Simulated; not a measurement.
LiGe12: geometry relaxation (part 1 of 3)

System: LiGe12 (defect cell, 13 atoms in the cell).
Method: DFT PBE, scalar-relativistic, plane waves, PAW, PAW set soft_1, no spin polarisation.

The structure derives from an entry of the Crystallography Open Database. Figures and captions count atoms from 1; the log counts them from 0 in places.

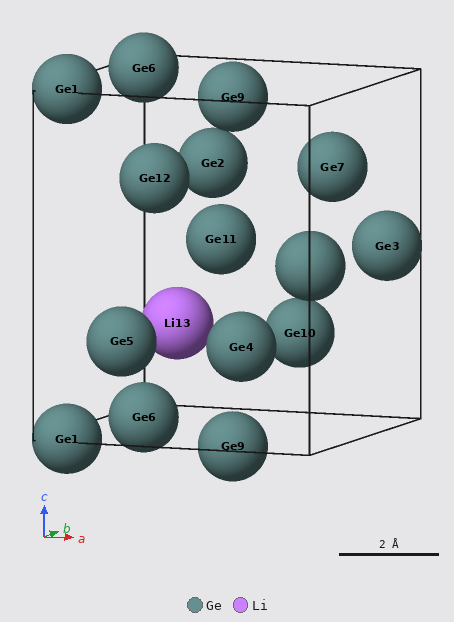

**Figure 1.** The starting structure (spheres-only view of the cell of the calculation, seen slightly off an axis; atoms are numbered from 1 in the order of the input).

Input:
```yaml
crystal:
  lattice:
    - [6.0209108791, 0.0, 0.0]
    - [0.0, 6.0209108791, 0.0]
    - [0.0, 0.0, 7.1306845632]
  atoms:
    - { symbol: Ge, position: [0.0870898561, 0.0870898561, 0.0] }
    - { symbol: Ge, position: [0.4129101439, 0.5870898561, 0.75] }
    - { symbol: Ge, position: [0.9129101439, 0.9129101439, 0.5] }
    - { symbol: Ge, position: [0.5870898561, 0.4129101439, 0.25] }
    - { symbol: Ge, position: [0.1705470826, 0.3704075755, 0.2517379997] }
    - { symbol: Ge, position: [0.1295924245, 0.6705470826, 0.0017379997] }
    - { symbol: Ge, position: [0.8294529174, 0.6295924245, 0.7517379997] }
    - { symbol: Ge, position: [0.8704075755, 0.3294529174, 0.5017379997] }
    - { symbol: Ge, position: [0.6705470826, 0.1295924245, 0.9982620003] }
    - { symbol: Ge, position: [0.6295924245, 0.8294529174, 0.2482620003] }
    - { symbol: Ge, position: [0.3294529174, 0.8704075755, 0.4982620003] }
    - { symbol: Ge, position: [0.3704075755, 0.1705470826, 0.7482620003] }
    - { symbol: Li, position: [0.1705470826, -0.1295924245, 0.2517379997] }
basis:
  ecutwfc: 420
kpoints:
  mp_grid: { grid: [4, 4, 4] }
hamiltonian:
  xc: pbe
  pseudopotentials: { kind: paw, paw: { folder: soft_1 } }
scf:
  occupations: { method: gaussian, width: 0.05 }
output:
  forces: true
  stress: true
  eigenvalues: true
  write_density: true
  write_potential: true
  elf: true
  volumetric_format: npy
relax:
  adjacent_minimum: "off"
  f_tol: 0.03
  max_steps: 40
```

Hardware: 4 threads of Intel Xeon (Sapphire Rapids), 32 GiB of memory available, shared host.

Command:
```bash
dft run input.yaml --threads 4 --pin off --max-ram 8192MiB --backend cpu --events-out ev --progress --plain --runs-dir out
```

Log:
```
Warning: output.stress: scf.convergence.dr2_threshold = 1e-7 eV (the SCF's general default) is looser than the 1.3e-9 eV advised for a printed stress (1e-10 eV for each atom of the cell: 13). What an SCF threshold leaves in a stress goes as its square root, and in the free energy as the threshold itself, and one threshold admits the most on a small cell: of the crystals measured, under no hybrid functional and no lock of the moments, on runs that ended without the residual-converged pass, on stresses that held no estimate of that error, the worst erred by over 100 MPa in a component at 1e-7 eV an atom and by under 5 at 1e-10. Every solve of this run answers to scf.convergence.dr2_threshold, and the tensor of one is reported: a single SCF on the reported geometry and on this run's grids (its basis.xc_grid and basis.ecutrho_ratio typed), with scf.convergence.dr2_threshold at 1.3e-9 eV or tighter, prints it and tightens no other solve. Else set scf.convergence.dr2_threshold to 1.3e-9 eV or tighter. The threshold is an SCF's pass mark: one that does not reach it within its budget of iterations ends unconverged, or closes short of it on a stop that the run arms, and scf.convergence.dr2_threshold's page says what that costs each kind of run
Engine: dft, x86_64-unknown-linux-gnu
Pseudopotentials: kind: paw
Pseudopotential: Ge, paw, valence charge 14, recommended cutoff 420 eV (normal), [file]
Pseudopotential: Li, paw, valence charge 3, recommended cutoff 420 eV (normal), [file]
Functional definition: PBE
  parameter kappa = 0.804
  parameter beta = 0.06672455060314922
  exchange = pbe_x(kappa = kappa, mu = beta*pi^2/3)
  correlation = pbe_c(beta = beta)
Crystal: 13 atoms, lattice volume = 258.497 Å³
Basis set: ecut = 420 eV, 5067 PW (Γ), exchange–correlation on 90×90×96 points (8 copies of the dense FFT grid, shifted against one another)
Bands: 103, of which v1, the nominal top of the filled ones, is band 86 counted from 1 (85 counted from 0)
Symmetry: 1 space group operations
Space group: P1 (ITA 1), of the structure as read, at distance tolerance 6.4e-5 Å
k-points: 36 of 64 (time reversal used)
Non-local potential: Ge, projectors of the file, l = 0: 2, l = 1: 2, l = 2: 3, l = 3: 1
Non-local potential: Li, projectors of the file, l = 0: 3, l = 1: 2, l = 2: 1
PAW form: soft (Blöchl's): semilocal exchange-correlation on the pseudo side does not see the compensation charge
PAW one-centre angular grid: Ge, 590 points (default); XC on 64 Gauss nodes
PAW one-centre angular grid: Li, 110 points (default); XC on 96 Gauss nodes
Initial density: superposition of atomic densities (chi_scale 0.1, normalization cell, long waves kept (reshape's long-wave potential 0.04 eV rms))
Initial wavefunctions: pseudopotential atomic-orbital guess
Functional: x = pbe(κ = 0.804, μ = 0.2195149727645171), c = pbe(β = 0.06672455060314922)
SCF iter   1: F=—  HF=-51743.171858 eV  |F-HF|=—  |Δ(HF+E_count)|=         —  Δρ=3.71e-2  dr2=7.35e0  ethr=3.10e-3  ⟨swp⟩=5.9  Hψ=13325  notcnv=0  defer=10
preconditioner: auto → Kerker (q_TF=auto, 2.547 Å⁻¹)  [metal: Δε(μ)=0.055 eV  Ē_g=21.957 eV  σ=0.050 eV  W_gap=0.46  n_scr=80 (ndim 8)  ℏωp=30.0 eV  f_vac=0.000  D(μ)=3.96/eV (n_scr^D=18)]
SCF iter   2: F=—  HF=-51742.245136 eV  |F-HF|=—  |Δ(HF+E_count)|=   9.27e-1  Δρ=2.36e-2  dr2=3.31e0  ethr=3.10e-3  ⟨swp⟩=2.0  Hψ=4526  notcnv=0  defer=373
SCF iter   3: F=—  HF=-51741.629010 eV  |F-HF|=—  |Δ(HF+E_count)|=   6.16e-1  Δρ=5.10e-3  dr2=1.49e-1  ethr=1.94e-3  ⟨swp⟩=2.5  Hψ=4257  notcnv=0  defer=377
SCF iter   4: F=—  HF=-51741.595857 eV  |F-HF|=—  |Δ(HF+E_count)|=   3.32e-2  Δρ=3.01e-3  dr2=4.08e-2  ethr=8.70e-5  ⟨swp⟩=2.1  Hψ=7077  notcnv=0  defer=360
SCF iter   5: F=—  HF=-51741.590015 eV  |F-HF|=—  |Δ(HF+E_count)|=   5.84e-3  Δρ=9.29e-4  dr2=4.21e-3  ethr=2.39e-5  ⟨swp⟩=2.0  Hψ=6481  notcnv=0  defer=360
SCF iter   6: F=—  HF=-51741.590522 eV  |F-HF|=—  |Δ(HF+E_count)|=   5.08e-4  Δρ=4.26e-4  dr2=6.73e-4  ethr=2.46e-6  ⟨swp⟩=2.0  Hψ=6631  notcnv=0  defer=360
SCF iter   7: F=—  HF=-51741.590511 eV  |F-HF|=—  |Δ(HF+E_count)|=   1.10e-5  Δρ=1.85e-4  dr2=1.49e-4  ethr=3.94e-7  ⟨swp⟩=2.0  Hψ=6399  notcnv=0  defer=360
SCF iter   8: F=—  HF=-51741.590462 eV  |F-HF|=—  |Δ(HF+E_count)|=   4.98e-5  Δρ=7.43e-5  dr2=2.68e-5  ethr=8.74e-8  ⟨swp⟩=2.0  Hψ=6398  notcnv=0  defer=360
SCF iter   9: F=-51741.590464 eV  HF=-51741.590465 eV  |F-HF|=1.06e-6  |Δ(HF+E_count)|=   3.34e-6  Δρ=2.72e-5  dr2=4.12e-6  ethr=1.32e-8  ⟨swp⟩=14.9  Hψ=35464  notcnv=0
SCF 1 converged in 9 iterations: F = -51741.590464 eV  dr2 = 4.12e-6
  greatest PAW one-centre occupation: 1.000 electrons in one spin orbital (limit 2), on the Li atom at site 12 (counted from 0), in its partial waves of l = 0
relax step   1: F+E_penalty+E_count = -51741.59046384 eV  Δ(F+E_penalty+E_count) = +0.000e0 eV  max|allowed force component| = 3.091e0 eV/Å  Δτ_max = 0.0000 Å  (9 SCF iters, dr2 threshold 2.25e-5 eV, accepted)
Initial density: handed on by an earlier stage of this run
Initial wavefunctions: those handed on with the density
iter 1 solved again at ethr=6.97e-5 eV; its pass at ethr=3.10e-3 eV (dr2=1.19e-1 eV) is discarded
SCF iter   1: F=—  HF=-51742.274185 eV  |F-HF|=—  |Δ(HF+E_count)|=         —  Δρ=8.09e-3  dr2=1.17e-1  ethr=6.97e-5  ⟨swp⟩=1.1  Hψ=11515  notcnv=0  defer=358
preconditioner: auto → Kerker (q_TF=auto, 2.547 Å⁻¹)  [metal: Δε(μ)=0.013 eV  Ē_g=22.204 eV  σ=0.050 eV  W_gap=0.15  n_scr=80 (ndim 8)  ℏωp=30.0 eV  f_vac=0.000  D(μ)=7.10/eV (n_scr^D=40)]
SCF iter   2: F=—  HF=-51742.266863 eV  |F-HF|=—  |Δ(HF+E_count)|=   7.32e-3  Δρ=4.40e-3  dr2=5.05e-2  ethr=6.82e-5  ⟨swp⟩=1.9  Hψ=3460  notcnv=0  defer=358
SCF iter   3: F=—  HF=-51742.261558 eV  |F-HF|=—  |Δ(HF+E_count)|=   5.31e-3  Δρ=8.25e-4  dr2=3.49e-3  ethr=2.95e-5  ⟨swp⟩=2.1  Hψ=4374  notcnv=0  defer=358
SCF iter   4: F=—  HF=-51742.261023 eV  |F-HF|=—  |Δ(HF+E_count)|=   5.34e-4  Δρ=3.74e-4  dr2=6.11e-4  ethr=2.04e-6  ⟨swp⟩=2.0  Hψ=6416  notcnv=0  defer=358
SCF iter   5: F=—  HF=-51742.260577 eV  |F-HF|=—  |Δ(HF+E_count)|=   4.46e-4  Δρ=1.63e-4  dr2=1.39e-4  ethr=3.57e-7  ⟨swp⟩=2.0  Hψ=6466  notcnv=0  defer=358
SCF iter   6: F=-51742.260583 eV  HF=-51742.260584 eV  |F-HF|=1.11e-6  |Δ(HF+E_count)|=   7.09e-6  Δρ=4.44e-5  dr2=6.37e-6  ethr=5.85e-8  ⟨swp⟩=12.9  Hψ=27999  notcnv=0
SCF 2 converged in 6 iterations: F = -51742.260583 eV  dr2 = 6.37e-6
relax step   2: F+E_penalty+E_count = -51742.26058324 eV  Δ(F+E_penalty+E_count) = -6.701e-1 eV  max|allowed force component| = 1.186e0 eV/Å  Δτ_max = 0.1513 Å  (6 SCF iters, dr2 threshold 1.00e-4 eV, accepted)
SCF iter   1: F=—  HF=-51742.458500 eV  |F-HF|=—  |Δ(HF+E_count)|=         —  Δρ=6.95e-3  dr2=9.38e-2  ethr=5.82e-4  ⟨swp⟩=4.0  Hψ=7301  notcnv=0  defer=294
preconditioner: auto → Kerker (q_TF=auto, 2.547 Å⁻¹)  [metal: Δε(μ)=0.012 eV  Ē_g=22.215 eV  σ=0.050 eV  W_gap=0.14  n_scr=80 (ndim 8)  ℏωp=30.0 eV  f_vac=0.000  D(μ)=8.67/eV (n_scr^D=64)]
SCF iter   2: F=—  HF=-51742.452283 eV  |F-HF|=—  |Δ(HF+E_count)|=   6.22e-3  Δρ=3.78e-3  dr2=4.05e-2  ethr=5.48e-5  ⟨swp⟩=1.2  Hψ=4294  notcnv=0  defer=359
SCF iter   3: F=—  HF=-51742.447522 eV  |F-HF|=—  |Δ(HF+E_count)|=   4.76e-3  Δρ=7.65e-4  dr2=2.96e-3  ethr=2.37e-5  ⟨swp⟩=2.4  Hψ=5277  notcnv=0  defer=359
SCF iter   4: F=—  HF=-51742.447099 eV  |F-HF|=—  |Δ(HF+E_count)|=   4.23e-4  Δρ=3.18e-4  dr2=4.84e-4  ethr=1.73e-6  ⟨swp⟩=2.0  Hψ=6401  notcnv=0  defer=359
SCF iter   5: F=—  HF=-51742.446787 eV  |F-HF|=—  |Δ(HF+E_count)|=   3.12e-4  Δρ=1.54e-4  dr2=1.31e-4  ethr=2.83e-7  ⟨swp⟩=2.0  Hψ=6401  notcnv=0  defer=359
SCF iter   6: F=-51742.446790 eV  HF=-51742.446796 eV  |F-HF|=5.49e-6  |Δ(HF+E_count)|=   8.98e-6  Δρ=5.80e-5  dr2=1.77e-5  ethr=5.14e-8  ⟨swp⟩=12.8  Hψ=27650  notcnv=0
SCF 3 converged in 6 iterations: F = -51742.446790 eV  dr2 = 1.77e-5
relax step   3: F+E_penalty+E_count = -51742.44679020 eV  Δ(F+E_penalty+E_count) = -1.862e-1 eV  max|allowed force component| = 1.527e-1 eV/Å  Δτ_max = 0.1214 Å  (6 SCF iters, dr2 threshold 8.79e-5 eV, accepted)
SCF iter   1: F=—  HF=-51742.511126 eV  |F-HF|=—  |Δ(HF+E_count)|=         —  Δρ=6.64e-3  dr2=9.06e-2  ethr=7.04e-4  ⟨swp⟩=4.0  Hψ=7281  notcnv=0  defer=250
preconditioner: auto → Kerker (q_TF=auto, 2.547 Å⁻¹)  [metal: Δε(μ)=0.011 eV  Ē_g=22.179 eV  σ=0.050 eV  W_gap=0.12  n_scr=80 (ndim 8)  ℏωp=30.0 eV  f_vac=0.000  D(μ)=8.35/eV (n_scr^D=64)]
SCF iter   2: F=—  HF=-51742.508792 eV  |F-HF|=—  |Δ(HF+E_count)|=   2.33e-3  Δρ=3.70e-3  dr2=4.05e-2  ethr=5.30e-5  ⟨swp⟩=1.2  Hψ=4293  notcnv=0  defer=355
SCF iter   3: F=—  HF=-51742.504697 eV  |F-HF|=—  |Δ(HF+E_count)|=   4.10e-3  Δρ=6.96e-4  dr2=2.22e-3  ethr=2.37e-5  ⟨swp⟩=2.0  Hψ=6703  notcnv=0  defer=355
SCF iter   4: F=—  HF=-51742.504420 eV  |F-HF|=—  |Δ(HF+E_count)|=   2.77e-4  Δρ=3.15e-4  dr2=4.79e-4  ethr=1.30e-6  ⟨swp⟩=2.0  Hψ=6402  notcnv=0  defer=355
SCF iter   5: F=—  HF=-51742.504211 eV  |F-HF|=—  |Δ(HF+E_count)|=   2.09e-4  Δρ=1.58e-4  dr2=1.45e-4  ethr=2.80e-7  ⟨swp⟩=2.0  Hψ=6399  notcnv=0  defer=355
SCF iter   6: F=—  HF=-51742.504213 eV  |F-HF|=—  |Δ(HF+E_count)|=   2.30e-6  Δρ=5.23e-5  dr2=1.07e-5  ethr=8.47e-8  ⟨swp⟩=2.0  Hψ=6441  notcnv=0  defer=355
SCF iter   7: F=-51742.504215 eV  HF=-51742.504215 eV  |F-HF|=2.65e-7  |Δ(HF+E_count)|=   1.82e-6  Δρ=1.96e-5  dr2=1.24e-6  ethr=8.52e-10  ⟨swp⟩=12.1  Hψ=26925  notcnv=0
SCF 4 converged in 7 iterations: F = -51742.504215 eV  dr2 = 1.24e-6
relax step   4: F+E_penalty+E_count = -51742.50421453 eV  Δ(F+E_penalty+E_count) = -5.742e-2 eV  max|allowed force component| = 1.333e-1 eV/Å  Δτ_max = 0.2000 Å  (7 SCF iters, dr2 threshold 1.46e-6 eV, accepted)
SCF iter   1: F=—  HF=-51742.541522 eV  |F-HF|=—  |Δ(HF+E_count)|=         —  Δρ=5.70e-3  dr2=7.68e-2  ethr=4.18e-4  ⟨swp⟩=4.0  Hψ=7064  notcnv=0  defer=327
preconditioner: auto → Kerker (q_TF=auto, 2.547 Å⁻¹)  [metal: Δε(μ)=0.014 eV  Ē_g=22.160 eV  σ=0.050 eV  W_gap=0.16  n_scr=80 (ndim 8)  ℏωp=30.0 eV  f_vac=0.000  D(μ)=7.63/eV (n_scr^D=56)]
SCF iter   2: F=—  HF=-51742.539561 eV  |F-HF|=—  |Δ(HF+E_count)|=   1.96e-3  Δρ=3.23e-3  dr2=3.42e-2  ethr=4.49e-5  ⟨swp⟩=1.3  Hψ=4297  notcnv=0  defer=355
SCF iter   3: F=—  HF=-51742.535677 eV  |F-HF|=—  |Δ(HF+E_count)|=   3.88e-3  Δρ=6.24e-4  dr2=1.77e-3  ethr=2.00e-5  ⟨swp⟩=2.0  Hψ=6693  notcnv=0  defer=355
SCF iter   4: F=—  HF=-51742.535392 eV  |F-HF|=—  |Δ(HF+E_count)|=   2.85e-4  Δρ=3.02e-4  dr2=4.16e-4  ethr=1.04e-6  ⟨swp⟩=2.0  Hψ=6389  notcnv=0  defer=355
SCF iter   5: F=—  HF=-51742.535246 eV  |F-HF|=—  |Δ(HF+E_count)|=   1.46e-4  Δρ=1.41e-4  dr2=1.06e-4  ethr=2.43e-7  ⟨swp⟩=2.0  Hψ=6433  notcnv=0  defer=355
SCF iter   6: F=—  HF=-51742.535248 eV  |F-HF|=—  |Δ(HF+E_count)|=   2.49e-6  Δρ=4.20e-5  dr2=7.63e-6  ethr=6.21e-8  ⟨swp⟩=2.0  Hψ=6437  notcnv=0  defer=355
SCF iter   7: F=-51742.535249 eV  HF=-51742.535250 eV  |F-HF|=2.78e-7  |Δ(HF+E_count)|=   1.47e-6  Δρ=1.72e-5  dr2=1.10e-6  ethr=6.49e-10  ⟨swp⟩=11.6  Hψ=25929  notcnv=0
SCF 5 converged in 7 iterations: F = -51742.535249 eV  dr2 = 1.10e-6
relax step   5: F+E_penalty+E_count = -51742.53524947 eV  Δ(F+E_penalty+E_count) = -3.103e-2 eV  max|allowed force component| = 8.453e-2 eV/Å  Δτ_max = 0.1952 Å  (7 SCF iters, dr2 threshold 1.11e-6 eV, accepted)
SCF iter   1: F=—  HF=-51742.555871 eV  |F-HF|=—  |Δ(HF+E_count)|=         —  Δρ=6.54e-3  dr2=7.79e-2  ethr=5.52e-4  ⟨swp⟩=4.1  Hψ=7270  notcnv=0  defer=267
preconditioner: auto → Kerker (q_TF=auto, 2.547 Å⁻¹)  [metal: Δε(μ)=0.027 eV  Ē_g=22.147 eV  σ=0.050 eV  W_gap=0.28  n_scr=80 (ndim 8)  ℏωp=30.0 eV  f_vac=0.000  D(μ)=4.86/eV (n_scr^D=28)]
SCF iter   2: F=—  HF=-51742.554509 eV  |F-HF|=—  |Δ(HF+E_count)|=   1.36e-3  Δρ=3.62e-3  dr2=3.40e-2  ethr=4.55e-5  ⟨swp⟩=1.0  Hψ=4284  notcnv=0  defer=361
SCF iter   3: F=—  HF=-51742.551702 eV  |F-HF|=—  |Δ(HF+E_count)|=   2.81e-3  Δρ=6.40e-4  dr2=1.76e-3  ethr=1.99e-5  ⟨swp⟩=2.0  Hψ=6691  notcnv=0  defer=361
SCF iter   4: F=—  HF=-51742.551475 eV  |F-HF|=—  |Δ(HF+E_count)|=   2.27e-4  Δρ=2.82e-4  dr2=3.78e-4  ethr=1.03e-6  ⟨swp⟩=2.0  Hψ=6386  notcnv=0  defer=361
SCF iter   5: F=—  HF=-51742.551325 eV  |F-HF|=—  |Δ(HF+E_count)|=   1.50e-4  Δρ=1.39e-4  dr2=1.15e-4  ethr=2.21e-7  ⟨swp⟩=2.0  Hψ=6391  notcnv=0  defer=361
SCF iter   6: F=—  HF=-51742.551323 eV  |F-HF|=—  |Δ(HF+E_count)|=   2.41e-6  Δρ=4.56e-5  dr2=8.85e-6  ethr=6.73e-8  ⟨swp⟩=2.0  Hψ=6430  notcnv=0  defer=361
SCF iter   7: F=-51742.551324 eV  HF=-51742.551324 eV  |F-HF|=3.38e-7  |Δ(HF+E_count)|=   1.03e-6  Δρ=1.79e-5  dr2=1.06e-6  ethr=1.68e-9  ⟨swp⟩=13.6  Hψ=30670  notcnv=0
SCF 6 converged in 7 iterations: F = -51742.551324 eV  dr2 = 1.06e-6
```

Run time: the PBE relaxation behind this (13 atoms in its input) needed 2.7 min (wall time) on 4 threads of Intel Xeon Platinum 8488C (Sapphire Rapids). The machine was shared, so the time is rough. The program was a development build.
